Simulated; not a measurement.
# The antisite C_Ca in CaZnC2O6 (R-3) at charge +2

One charge state (+2) of a antisite in CaZnC2O6 (R-3), run in a cell of 80 host atoms with 1 Ca taken out and 1 C put in.

Main program and level: unnamed code; plane-wave PAW DFT, PBEsol and r2SCAN; relaxation and single points of a defect supercell at fixed charge in a uniform background.

### Step 1. The structure

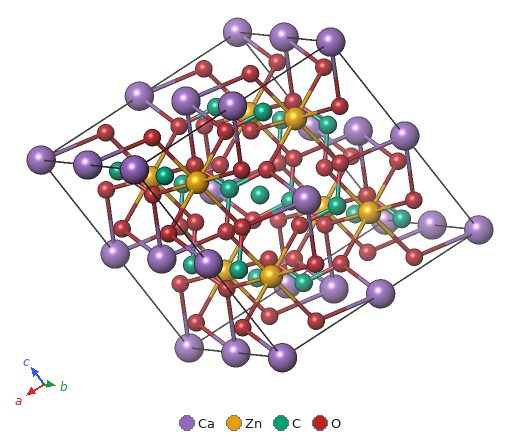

Start, viewed slightly off an axis; calcium purple, zinc orange, carbon teal, oxygen red. Bonds to atoms that aren't drawn are left out. Some periodic images of atoms are drawn too.

The cell holds 80 atoms: 7 Ca, 8 Zn, 17 C and 48 O. Cell: a = 11.991 Å, b = 11.991 Å, c = 11.991 Å, α = 47.3°, β = 47.3°, γ = 47.3°. It derives from CaZnC2O6 (space group R-3). Nearest the centre at fractional (0.500, 0.500, 0.500): C71 at 0.00 Å, O20 at 2.35 Å, O29 at 2.35 Å, O56 at 2.35 Å, O67 at 2.35 Å, O48 at 2.35 Å, O35 at 2.35 Å, C43 at 3.13 Å. The cell carries charge +2.

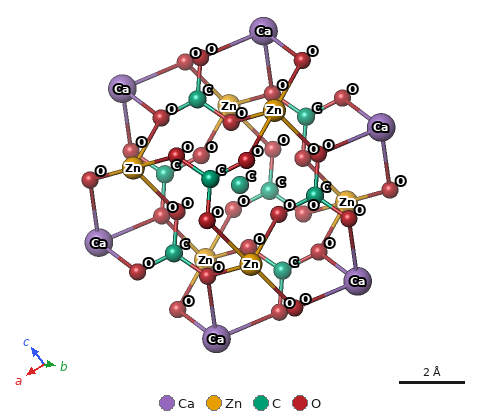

The atoms within 5 Å of the centre.

As a file:

```xyz
80
Lattice="4.8097 2.7769 10.6271 -4.8097 2.7769 10.6271 0.0000 -5.5538 10.6271" Properties=species:S:1:pos:R:3 pbc="T T T"
Ca    0.0000    0.0000    0.0000
Zn    0.0000    0.0000    7.9703
C     0.0000    0.0000   12.0786
C     0.0000    0.0000    3.8620
O     1.6693   -0.3290    6.7419
O    -0.5497    1.6101    6.7419
O    -1.1195   -1.2811    6.7419
O    -1.6693    0.3290    9.1987
O     0.5497   -1.6101    9.1987
O     1.1195    1.2811    9.1987
Ca    0.0000   -2.7769    5.3136
Zn    0.0000   -2.7769   13.2839
C     0.0000   -2.7769   17.3922
C     0.0000   -2.7769    9.1756
O     1.6693   -3.1059   12.0555
O    -0.5497   -1.1668   12.0555
O    -1.1195   -4.0580   12.0555
O    -1.6693   -2.4479   14.5123
O     0.5497   -4.3870   14.5123
O     1.1195   -1.4957   14.5123
Ca   -2.4049    1.3884    5.3136
Zn   -2.4049    1.3884   13.2839
C    -2.4049    1.3884   17.3922
C    -2.4049    1.3884    9.1756
O    -0.7356    1.0595   12.0555
O    -2.9546    2.9986   12.0555
O    -3.5244    0.1073   12.0555
O    -4.0741    1.7174   14.5123
O    -1.8551   -0.2217   14.5123
O    -1.2853    2.6696   14.5123
Ca   -2.4049   -1.3884   10.6271
Zn   -2.4049   -1.3884   18.5974
C    -2.4049   -1.3884   22.7057
C    -2.4049   -1.3884   14.4891
O    -0.7356   -1.7174   17.3690
O    -2.9546    0.2217   17.3690
O    -3.5244   -2.6696   17.3690
O    -4.0741   -1.0595   19.8258
O    -1.8551   -2.9986   19.8258
O    -1.2853   -0.1073   19.8258
Ca    2.4049    1.3884    5.3136
Zn    2.4049    1.3884   13.2839
C     2.4049    1.3884   17.3922
C     2.4049    1.3884    9.1756
O     4.0741    1.0595   12.0555
O     1.8551    2.9986   12.0555
O     1.2853    0.1073   12.0555
O     0.7356    1.7174   14.5123
O     2.9546   -0.2217   14.5123
O     3.5244    2.6696   14.5123
Ca    2.4049   -1.3884   10.6271
Zn    2.4049   -1.3884   18.5974
C     2.4049   -1.3884   22.7057
C     2.4049   -1.3884   14.4891
O     4.0741   -1.7174   17.3690
O     1.8551    0.2217   17.3690
O     1.2853   -2.6696   17.3690
O     0.7356   -1.0595   19.8258
O     2.9546   -2.9986   19.8258
O     3.5244   -0.1073   19.8258
Ca    0.0000    2.7769   10.6271
Zn    0.0000    2.7769   18.5974
C     0.0000    2.7769   22.7057
C     0.0000    2.7769   14.4891
O     1.6693    2.4479   17.3690
O    -0.5497    4.3870   17.3690
O    -1.1195    1.4957   17.3690
O    -1.6693    3.1059   19.8258
O     0.5497    1.1668   19.8258
O     1.1195    4.0580   19.8258
C     0.0000    0.0000   15.9407
Zn    0.0000    0.0000   23.9110
C     0.0000    0.0000   28.0193
C     0.0000    0.0000   19.8027
O     1.6693   -0.3290   22.6826
O    -0.5497    1.6101   22.6826
O    -1.1195   -1.2811   22.6826
O    -1.6693    0.3290   25.1394
O     0.5497   -1.6101   25.1394
O     1.1195    1.2811   25.1394
```

The host's dielectric constants go in as inputs: (3.38, 3.38, 2.61) for the electrons alone, (10.54, 10.54, 8.61) with the ions, from a response run on this crystal (DFPT, PBEsol) at that run's own cell.

The cell's shortest repeat is 9.6 Å.

The run is spin-polarised, with the moment locked to 2 μB.

### Step 2. Relaxation, PBEsol

Each atom starts 0.05 Å or so off its site in a random direction: a symmetric start keeps its symmetry, and would miss off-centre moves and Jahn–Teller distortions. Forces are taken at one point at (¼, ¼, ¼). The cell holds 2 electrons fewer than the neutral one, with a uniform background that keeps it neutral on the whole. The moment is locked at 2 μB to get this spin state; other moments, where tried, are runs of their own.

A first try with fixed occupations did not converge (89 cycles in all, 5.7 min). This run has a Fermi–Dirac width of 0.01 eV.

Contents of qp2_M2.relax_smeared/input.yaml:

```yaml
crystal:
  lattice:
    - [2.40485163, 1.38844172, 5.31355129]
    - [-2.40485163, 1.38844172, 5.31355129]
    - [0.0, -2.77688349, 5.31355127]
  atoms:
    - { symbol: Ca, position: [0.0, 0.0, 0.0] }
    - { symbol: Zn, position: [0.5, 0.5, 0.5] }
    - { symbol: C, position: [0.75772416, 0.75772416, 0.75772416] }
    - { symbol: C, position: [0.24227584, 0.24227584, 0.24227584] }
    - { symbol: O, position: [0.73051136, 0.03638481, 0.50192049] }
    - { symbol: O, position: [0.50192049, 0.73051136, 0.03638481] }
    - { symbol: O, position: [0.03638481, 0.50192049, 0.73051136] }
    - { symbol: O, position: [0.26948864, 0.96361519, 0.49807951] }
    - { symbol: O, position: [0.49807951, 0.26948864, 0.96361519] }
    - { symbol: O, position: [0.96361519, 0.49807951, 0.26948864] }
  supercell: [2, 2, 2]
  defects: [{ substitution: { at: 70, symbol: C } }]
total_charge: 2
basis:
  ecutwfc: 420
  xc_grid: 2
hamiltonian:
  xc: pbesol
kpoints:
  mp_grid: { grid: [1, 1, 1], shift: [0.25, 0.25, 0.25] }
magnetization:
  spin_polarized: true
  initial_magnetization: 2
  spin_locking: { lock_magnetization: hard }
scf:
  occupations: { method: fermi_dirac, width: 0.01 }
  max_iter: 60
output:
  forces: true
  charged_corrections: { epsilon: [3.38, 3.38, 2.61], static_epsilon: [10.54, 10.54, 8.61] }
relax:
  f_tol: 0.02
  max_steps: 80
  random_displacement: { amplitude: 0.05, seed: 5490 }
checkpoint:
  write: "../qp2_M2.relax_smeared.run"
  compress: false
  write_wavefunctions: true
  write_every: 100000
```

Run with:

```bash
$ dft run input.yaml --threads 4 --pin off --max-ram 7536MiB --backend cpu --events-out ev --progress --plain --runs-dir out
```

Numbers of over 12 decimals in the logs are rounded to 6 here.

Output:

```text
[... repeated set-up lines and file paths are left out, and long positions are rounded to six places ...]
Engine: dft, aarch64-unknown-linux-gnu
Pseudopotentials: kind: paw
Pseudopotential: Ca, paw, valence charge 10, recommended cutoff 420 eV (normal), Ca.paw
Pseudopotential: Zn, paw, valence charge 12, recommended cutoff 420 eV (normal), Zn.paw
Pseudopotential: C, paw, valence charge 4, recommended cutoff 420 eV (normal), C.paw
Pseudopotential: O, paw, valence charge 6, recommended cutoff 420 eV (normal), O.paw
Functional definition: PBEsol
  exchange = pbesol_x
  correlation = pbesol_c
Crystal: 80 atoms, lattice volume = 851.613 Å³
Basis set: ecut = 420 eV, 16631 PW (Γ), exchange–correlation on 162×162×162 points (8 copies of the dense FFT grid, shifted against one another)
Bands: 341, of which v1, the nominal top of the filled ones, is band 260 counted from 1 (259 counted from 0)
Symmetry: 1 space group operations
k-points: 1
Non-local potential: Ca, projectors of the file, l = 0: 3, l = 1: 2, l = 2: 2
Non-local potential: Zn, projectors of the file, l = 0: 2, l = 1: 2, l = 2: 3, l = 3: 1
Non-local potential: C, projectors of the file, l = 0: 2, l = 1: 2, l = 2: 1
Non-local potential: O, projectors of the file, l = 0: 2, l = 1: 2, l = 2: 1
PAW form: soft (Blöchl's): semilocal exchange-correlation on the pseudo side does not see the compensation charge
PAW frozen core: Ca, regenerated for the run's functional, and the local potential with it (the file was generated under x = pbe(κ = 0.804, μ = 0.219515), c = pbe(β = 0.066725))
PAW frozen core: Zn, regenerated for the run's functional, and the local potential with it (the file was generated under x = pbe(κ = 0.804, μ = 0.219515), c = pbe(β = 0.066725))
PAW frozen core: C, regenerated for the run's functional, and the local potential with it (the file was generated under x = pbe(κ = 0.804, μ = 0.219515), c = pbe(β = 0.066725))
PAW frozen core: O, regenerated for the run's functional, and the local potential with it (the file was generated under x = pbe(κ = 0.804, μ = 0.219515), c = pbe(β = 0.066725))
PAW one-centre angular grid: Ca, 110 points (default); XC on 64 Gauss nodes
PAW one-centre angular grid: Zn, 590 points (default); XC on 64 Gauss nodes
PAW one-centre angular grid: C, 110 points (default); XC on 64 Gauss nodes
PAW one-centre angular grid: O, 110 points (default); XC on 64 Gauss nodes
Starting moments: Σ|m| = 2 μB on 80 of 80 sites
Initial wavefunctions: pseudopotential atomic-orbital guess
Functional: x = pbesol(κ = 0.804, μ = 0.123457), c = pbesol(β = 0.046)
SCF iter   1: F=—  HF=-70001.096771 eV  |F-HF|=—  |Δ(HF+E_count)|=         —  Δρ=6.86e-2 (↑6.36e-2 ↓6.86e-2)  dr2=1.84e2  dr2_m=8.06e-1  M=2.000 μB ∫|m|=2.069 μB  β_m=0.30  ethr=3.10e-3  ⟨swp⟩=8.0  Hψ=3246  notcnv=0  defer=82
preconditioner: auto → Resta (q_TF=auto, 2.513 Å⁻¹)  ε∞=4.5  [insulator: Δε(μ)=0.157 eV  Ē_g=15.234 eV  σ=0.010 eV  W_gap=1.00  n_scr=218 (ndim 8)  ℏωp=28.6 eV  f_vac=0.000  D(μ)=0.08/eV (n_scr^D=0)  ε∞_Penn≈4.5]
spin=Collinear: Resta preconditioning applied to the charge; magnetization (m = ρ↑ − ρ↓) channel mixes plain (no charge-response kernel on spin).
SCF iter   2: F=—  HF=-69963.672223 eV  |F-HF|=—  |Δ(HF+E_count)|=    3.74e1  Δρ=4.12e-2 (↑3.85e-2 ↓4.12e-2)  dr2=7.07e1  dr2_m=4.85e-1  M=2.000 μB ∫|m|=2.171 μB  β_m=0.47  ethr=3.10e-3  ⟨swp⟩=3.0  Hψ=1322  notcnv=0  defer=146
SCF iter   3: F=—  HF=-69945.470913 eV  |F-HF|=—  |Δ(HF+E_count)|=    1.82e1  Δρ=2.75e-2 (↑1.86e-2 ↓2.75e-2)  dr2=1.96e1  dr2_m=4.84e-1  M=2.000 μB ∫|m|=2.247 μB  β_m=0.45  ethr=3.10e-3  ⟨swp⟩=3.0  Hψ=1326  notcnv=0  defer=151
SCF iter   4: F=—  HF=-69942.253088 eV  |F-HF|=—  |Δ(HF+E_count)|=    3.22e0  Δρ=1.48e-2 (↑8.66e-3 ↓1.48e-2)  dr2=5.07e0  dr2_m=2.95e-1  M=2.000 μB ∫|m|=2.403 μB  β_m=0.58  ethr=3.10e-3  ⟨swp⟩=2.5  Hψ=1230  notcnv=0  defer=150
SCF iter   5: F=—  HF=-69941.705158 eV  |F-HF|=—  |Δ(HF+E_count)|=   5.48e-1  Δρ=1.17e-2 (↑5.71e-3 ↓1.17e-2)  dr2=3.02e0  dr2_m=1.89e-1  M=2.000 μB ∫|m|=2.343 μB  β_m=0.61  ethr=9.76e-4  ⟨swp⟩=2.5  Hψ=976  notcnv=0  defer=150
SCF iter   6: F=—  HF=-69941.453355 eV  |F-HF|=—  |Δ(HF+E_count)|=   2.52e-1  Δρ=8.33e-3 (↑3.69e-3 ↓8.33e-3)  dr2=1.44e0  dr2_m=8.76e-2  M=2.000 μB ∫|m|=2.354 μB  β_m=0.61  ethr=5.81e-4  ⟨swp⟩=3.0  Hψ=1245  notcnv=0  defer=150
SCF iter   7: F=—  HF=-69941.361159 eV  |F-HF|=—  |Δ(HF+E_count)|=   9.22e-2  Δρ=3.91e-3 (↑2.07e-3 ↓3.91e-3)  dr2=4.18e-1  dr2_m=1.78e-2  M=2.000 μB ∫|m|=2.312 μB  β_m=0.60  ethr=2.76e-4  ⟨swp⟩=3.0  Hψ=1040  notcnv=0  defer=150
SCF iter   8: F=—  HF=-69941.341100 eV  |F-HF|=—  |Δ(HF+E_count)|=   2.01e-2  Δρ=5.04e-3 (↑1.19e-3 ↓5.04e-3)  dr2=3.63e-1  dr2_m=4.24e-2  M=2.000 μB ∫|m|=2.296 μB  β_m=0.51  ethr=8.03e-5  ⟨swp⟩=2.0  Hψ=923  notcnv=0  defer=150
SCF iter   9: F=—  HF=-69941.330810 eV  |F-HF|=—  |Δ(HF+E_count)|=   1.03e-2  Δρ=2.91e-3 (↑8.28e-4 ↓2.91e-3)  dr2=1.68e-1  dr2_m=1.38e-2  M=2.000 μB ∫|m|=2.276 μB  β_m=0.48  ethr=6.98e-5  ⟨swp⟩=2.0  Hψ=861  notcnv=0  defer=150
SCF iter  10: F=—  HF=-69941.331712 eV  |F-HF|=—  |Δ(HF+E_count)|=   9.03e-4  Δρ=2.04e-3 (↑5.25e-4 ↓2.04e-3)  dr2=6.36e-2  dr2_m=7.45e-3  M=2.000 μB ∫|m|=2.266 μB  β_m=0.46  ethr=3.23e-5  ⟨swp⟩=2.0  Hψ=669  notcnv=0  defer=150
SCF iter  11: F=—  HF=-69941.332854 eV  |F-HF|=—  |Δ(HF+E_count)|=   1.14e-3  Δρ=1.35e-3 (↑3.67e-4 ↓1.35e-3)  dr2=2.45e-2  dr2_m=3.10e-3  M=2.000 μB ∫|m|=2.258 μB  β_m=0.45  ethr=1.22e-5  ⟨swp⟩=2.0  Hψ=690  notcnv=0  defer=150
SCF iter  12: F=—  HF=-69941.333287 eV  |F-HF|=—  |Δ(HF+E_count)|=   4.32e-4  Δρ=8.58e-4 (↑2.60e-4 ↓8.58e-4)  dr2=1.05e-2  dr2_m=1.18e-3  M=2.000 μB ∫|m|=2.255 μB  β_m=0.41  ethr=4.72e-6  ⟨swp⟩=3.0  Hψ=936  notcnv=0  defer=150
SCF iter  13: F=—  HF=-69941.333531 eV  |F-HF|=—  |Δ(HF+E_count)|=   2.44e-4  Δρ=3.31e-4 (↑1.85e-4 ↓3.31e-4)  dr2=2.25e-3  dr2_m=1.32e-4  M=2.000 μB ∫|m|=2.251 μB  β_m=0.38  ethr=2.02e-6  ⟨swp⟩=1.5  Hψ=533  notcnv=0  defer=150
SCF iter  14: F=—  HF=-69941.334542 eV  |F-HF|=—  |Δ(HF+E_count)|=   1.01e-3  Δρ=3.08e-4 (↑8.32e-5 ↓3.08e-4)  dr2=1.07e-3  dr2_m=1.89e-4  M=2.000 μB ∫|m|=2.250 μB  β_m=0.37  ethr=4.32e-7  ⟨swp⟩=2.5  Hψ=848  notcnv=0  defer=150
SCF iter  15: F=—  HF=-69941.334563 eV  |F-HF|=—  |Δ(HF+E_count)|=   2.10e-5  Δρ=1.61e-4 (↑5.91e-5 ↓1.61e-4)  dr2=3.75e-4  dr2_m=4.65e-5  M=2.000 μB ∫|m|=2.249 μB  β_m=0.36  ethr=2.06e-7  ⟨swp⟩=2.0  Hψ=741  notcnv=0  defer=150
SCF iter  16: F=—  HF=-69941.334571 eV  |F-HF|=—  |Δ(HF+E_count)|=   7.78e-6  Δρ=1.08e-4 (↑4.00e-5 ↓1.08e-4)  dr2=1.57e-4  dr2_m=2.62e-5  M=2.000 μB ∫|m|=2.248 μB  β_m=0.36  ethr=7.22e-8  ⟨swp⟩=2.0  Hψ=784  notcnv=0  defer=150
[...]
SCF iter   4: F=—  HF=-69949.510139 eV  |F-HF|=—  |Δ(HF+E_count)|=   7.23e-4  Δρ=9.50e-5 (↑5.73e-5 ↓9.50e-5)  dr2=1.84e-4  dr2_m=1.26e-5  M=2.000 μB ∫|m|=2.151 μB  β_m=0.45  ethr=5.24e-7  ⟨swp⟩=2.0  Hψ=1019  notcnv=0  defer=150
SCF iter   5: F=—  HF=-69949.510138 eV  |F-HF|=—  |Δ(HF+E_count)|=   1.10e-6  Δρ=3.85e-5 (↑3.33e-5 ↓3.85e-5)  dr2=6.60e-5  dr2_m=1.13e-6  M=2.000 μB ∫|m|=2.151 μB  β_m=0.67  ethr=3.53e-8  ⟨swp⟩=1.0  Hψ=532  notcnv=0  defer=150
SCF iter   6: F=—  HF=-69949.511063 eV  |F-HF|=—  |Δ(HF+E_count)|=   9.25e-4  Δρ=1.24e-4 (↑1.81e-5 ↓1.24e-4)  dr2=1.98e-4  dr2_m=2.61e-5  M=2.000 μB ∫|m|=2.151 μB  β_m=0.48  ethr=1.27e-8  ⟨swp⟩=2.0  Hψ=933  notcnv=0  defer=150  recentre
SCF iter   7: F=—  HF=-69949.511055 eV  |F-HF|=—  |Δ(HF+E_count)|=   7.98e-6  Δρ=3.28e-5 (↑1.19e-5 ↓3.28e-5)  dr2=2.81e-5  dr2_m=1.67e-6  M=2.000 μB ∫|m|=2.151 μB  β_m=0.50  ethr=1.27e-8  ⟨swp⟩=2.0  Hψ=931  notcnv=0  defer=150
SCF iter   8: F=—  HF=-69949.511053 eV  |F-HF|=—  |Δ(HF+E_count)|=   1.97e-6  Δρ=8.88e-6 (↑7.34e-6 ↓8.88e-6)  dr2=7.99e-6  dr2_m=9.74e-8  M=2.000 μB ∫|m|=2.151 μB  β_m=0.67  ethr=5.40e-9  ⟨swp⟩=1.0  Hψ=532  notcnv=0  defer=150
SCF iter   9: F=—  HF=-69949.511053 eV  |F-HF|=—  |Δ(HF+E_count)|=   4.63e-7  Δρ=6.41e-6 (↑4.37e-6 ↓6.41e-6)  dr2=2.60e-6  dr2_m=3.53e-8  M=2.000 μB ∫|m|=2.151 μB  β_m=0.69  ethr=1.54e-9  ⟨swp⟩=2.0  Hψ=979  notcnv=0  defer=150
SCF iter  10: F=—  HF=-69949.511053 eV  |F-HF|=—  |Δ(HF+E_count)|=   2.20e-7  Δρ=6.43e-6 (↑2.80e-6 ↓6.43e-6)  dr2=1.52e-6  dr2_m=5.97e-8  M=2.000 μB ∫|m|=2.151 μB  β_m=0.69  ethr=5.00e-10  ⟨swp⟩=2.0  Hψ=762  notcnv=0  defer=150
SCF iter  11: F=—  HF=-69949.511052 eV  |F-HF|=—  |Δ(HF+E_count)|=   9.41e-8  Δρ=6.70e-6 (↑2.23e-6 ↓6.70e-6)  dr2=1.03e-6  dr2_m=6.78e-8  M=2.000 μB ∫|m|=2.151 μB  β_m=0.62  ethr=2.92e-10  ⟨swp⟩=2.0  Hψ=754  notcnv=0  defer=150
SCF iter  12: F=—  HF=-69949.511052 eV  |F-HF|=—  |Δ(HF+E_count)|=   6.78e-8  Δρ=3.76e-6 (↑1.15e-6 ↓3.76e-6)  dr2=4.46e-7  dr2_m=2.31e-8  M=2.000 μB ∫|m|=2.151 μB  β_m=0.68  ethr=1.99e-10  ⟨swp⟩=2.0  Hψ=708  notcnv=0  defer=150
SCF iter  13: F=—  HF=-69949.511052 eV  |F-HF|=—  |Δ(HF+E_count)|=   2.70e-8  Δρ=2.74e-6 (↑9.38e-7 ↓2.74e-6)  dr2=1.90e-7  dr2_m=1.15e-8  M=2.000 μB ∫|m|=2.151 μB  β_m=0.60  ethr=8.59e-11  ⟨swp⟩=2.0  Hψ=746  notcnv=0  defer=150
SCF iter  14: F=-69949.511052 eV  HF=-69949.511052 eV  |F-HF|=5.64e-8  |Δ(HF+E_count)|=   1.80e-8  Δρ=6.48e-7 (↑5.63e-7 ↓6.48e-7)  dr2=7.12e-8  dr2_m=1.09e-10  M=2.000 μB ∫|m|=2.151 μB  ethr=1.92e-11  ⟨swp⟩=3.0  Hψ=1608  notcnv=0
SCF 23 converged in 14 iterations: F = -69949.511052 eV  dr2 = 7.12e-8
relax step  23: F+E_penalty+E_count = -69949.51105231 eV  Δ(F+E_penalty+E_count) = -3.235e-4 eV  max|allowed force component| = 1.843e-2 eV/Å  Δτ_max = 0.0049 Å  (14 SCF iters, accepted)
NSCF: frozen V_eff on 1 k-points
the band table was solved once a step of the walk had ended and its energy, with any forces and stress, was formed, with the checks that follow a solve (2619 applications of the Hamiltonian). They found nothing against the state; [...]
SCF converged after 14 iterations
Stability checked in part: among states of this total moment the steps that led to this state did not find it unstable. No probe was made; neither looks for a lower state of another moment (fixed_total_moment; see scf.lower_state_search)
Magnetization: 2.0000 μB (261.0000 up, 259.0000 down)
Absolute magnetization: 2.1548 μB (∫|ρ↑−ρ↓|, with the PAW one-centre terms)
Spin contamination: 0.0027 ħ² per cell (⟨S²⟩ above its minimum at these occupations)
Per-site moments (μB) at R_I (Å): [(0.00013163, 0.957681), (0.000605658, 0.811565), (-0.00115813, 0.530114), [... 77 left out ...]
Free energy (F): -69949.511052 eV
Harris-Foulkes:  -69949.511052 eV  (|F-HF|=5.64e-8)
Internal energy: -69949.498467 eV  (E = F + TS)
E sigma→0 (E₀):  -69949.504760 eV
Entropy (-TS):   -0.012586 eV (-0.157 meV/atom)
Fermi energy:    5.962062 (↑ 7.940275, ↓ 5.394213) eV
--- Per-component energies (eV) ---
  E_band       = -2010.737249
  E_kinetic    = 12913.453483
  E_local      = -40311.771051  (includes V_loc(G=0)·N_el)
  E_nonlocal   = 8221.589754
  E_hartree    = 14879.106960
  E_xc         = -6281.612548
  E_vxc        = -7026.596975  (∫ρ·V_xc dr)
  E_paw        = -29191.148443  (= ΣΔE_a)
  E_vpaw       = -5565.742045  (= ΣTr[D̂ρ^β])
  E_aug_tail   = 0.115948  (compensation charges beyond the density's cutoff)
  E_ewald      = -30188.495499
  E_core_change = 9.262928  (= ΣΔE_core)
  E_smearing   = -0.012586  (= −TS)
  E_closure    = -0.000000  (closes the sum)
  E_deformation_potential = 27.599873  (in the stress; not in F)
  Σ components = -69949.511052   (vs F -69949.511052, Δ=0.00e0)
--- Forces (eV/Å), atoms counted from 1 ---
  atom   1  Ca     0.00103507    -0.00072819     0.00042546
  atom   2  Zn    -0.00227329     0.00332615    -0.00010855
  [... 17 atoms left out ...]
  atom  20  O     -0.00227981    -0.00114097    -0.00649750
  [... 8 atoms left out ...]
  atom  29  O      0.00054725     0.00363808    -0.00013143
  [... 4 atoms left out ...]
  atom  34  C     -0.00175278    -0.00233261     0.00148436
  atom  35  O      0.00029600    -0.00186908     0.00056874
  [... 12 atoms left out ...]
  atom  48  O      0.00259646    -0.00230831    -0.00280737
  [... 5 atoms left out ...]
  atom  54  C      0.00931768     0.00655166    -0.00515439
  [... 1 atom left out ...]
  atom  56  O      0.00799549     0.00556602    -0.00963073
  [... 7 atoms left out ...]
  atom  64  C      0.00477392     0.00511564    -0.00362495
  [... 2 atoms left out ...]
  atom  67  O      0.00015243     0.00831628     0.00067660
  [... 3 atoms left out ...]
  atom  71  C      0.00084660    -0.00527026     0.00054964
  [... 9 atoms left out ...]
  max |Σ_I F_I| component: 2.40e-4 eV/Å
--- Charged-cell corrections in eV (Makov–Payne, q = +2.000 e, ε = [10.540, 10.540, 8.610]) ---
  F (periodic)     = -69949.511052  (uncorrected; the corrections below are reported, never added to it)
  E_corr1          = +0.859934  (monopole, q²α_M/2ε̄L, of the cell on which ε is isotropic)
  F Makov-Payne    = -69948.651118  (F + E_corr1; no measured alignment; for a localised charge, not one spread in a band: unchecked)
  no potential alignment in this run, which stands beside a crystal: run the host's input off dft write-host-input, and read the two finished runs by dft place-levels (neither reads a slab, a wire or a sheet, whose cell leaves a vacuum)
--- Band table (eV) ---
  k-point 0 ↑: bands = ["-32.7096", "-32.6010", "-32.5544", "-32.5061", [... 333 left out ...] "15.5534", "15.6109", "15.6766", "15.7952"]
  k-point 0 ↓: bands = ["-32.7087", "-32.6008", "-32.5534", "-32.5061", [... 333 left out ...] "15.5938", "15.6734", "15.7182", "15.8277"]
--- Relaxed structure (23 steps of the walk, 18 accepted, 0 SCFs on fresh bases) ---
  F+E_penalty+E_count = -69949.51105231 eV   max|allowed force component| = 1.843e-2 eV/Å
  atoms:
    - { symbol: Ca, position: [0.002888, -0.007296, 0.008554] }
    - { symbol: Zn, position: [0.261195, 0.254383, 0.247664] }
    [... 17 atoms left out ...]
    - { symbol: O, position: [0.525214, 0.269851, 0.634909] }
    [... 8 atoms left out ...]
    - { symbol: O, position: [0.242301, 0.630043, 0.481865] }
    [... 4 atoms left out ...]
    - { symbol: C, position: [0.119191, 0.618947, 0.620606] }
    - { symbol: O, position: [0.430010, 0.466645, 0.695050] }
    [... 12 atoms left out ...]
    - { symbol: O, position: [0.630401, 0.475447, 0.241097] }
    [... 5 atoms left out ...]
    - { symbol: C, position: [0.653685, 0.123533, 0.614377] }
    [... 1 atom left out ...]
    - { symbol: O, position: [0.711934, 0.352513, 0.543845] }
    [... 7 atoms left out ...]
    - { symbol: C, position: [0.618938, 0.614444, 0.119060] }
    [... 2 atoms left out ...]
    - { symbol: O, position: [0.512151, 0.788313, 0.334703] }
    [... 3 atoms left out ...]
    - { symbol: C, position: [0.553272, 0.397358, 0.580499] }
    [... 9 atoms left out ...]
```

Run time: 35 min. Hardware: 4 threads of Arm Neoverse N1, shared host; peak memory 3.6 GiB.

(Continued in part 2 of 2.)

[Logs are printed without paths, hosts, clocks, repeated set-up lines and the standing remarks that a program may print on its own settings, such as how far it seeks lower states.]

[Hosts, paths, dates, database ids (printed as entryN), source tags and the programs' standing remarks are cut or masked in the printed files.]

[A defect's name tells the site on which it was built; relaxed atoms can leave that site.]

[For some hosts the program warned that the k-mesh of the response run may be too coarse for force constants and the static dielectric constant; such warnings are not shown here.]
